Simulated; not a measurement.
# Magnetic order in a calculation of V₂Cu₂O₇

Blossite (V₂Cu₂O₇) (space group Fdd2, No. 43). Collinear spins, PBEsol+U. Red arrows stand for moments up, blue ones for moments down; the arrows' direction in space is only a way to draw them. Other atoms are drawn small. Thin lines mark a cell that repeats in the calculation.

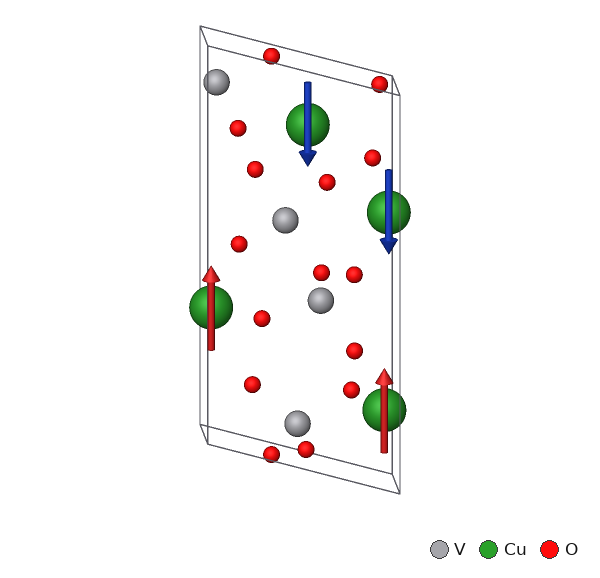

The Cu atoms carry 0.66 μB each, as the program attributes them to the atoms. Weaker moments, up to 0.11 μB on O, have no arrow. Counted once each, as many moments point up as down, so the order is antiferromagnetic. Seen from any one Cu atom, both Cu at 3.14 Å are parallel; the one Cu at 3.97 Å is antiparallel; both Cu at 5.26 Å are antiparallel. One run doesn't tell whether another order has a lower energy.

Measured cost: 74 s on 16 threads of Arm Neoverse V2, shared host (SCF, PBEsol+U, spin-polarised, V2Cu2O7, 22 atoms, k-mesh 6×6×6, cutoff 420 eV).
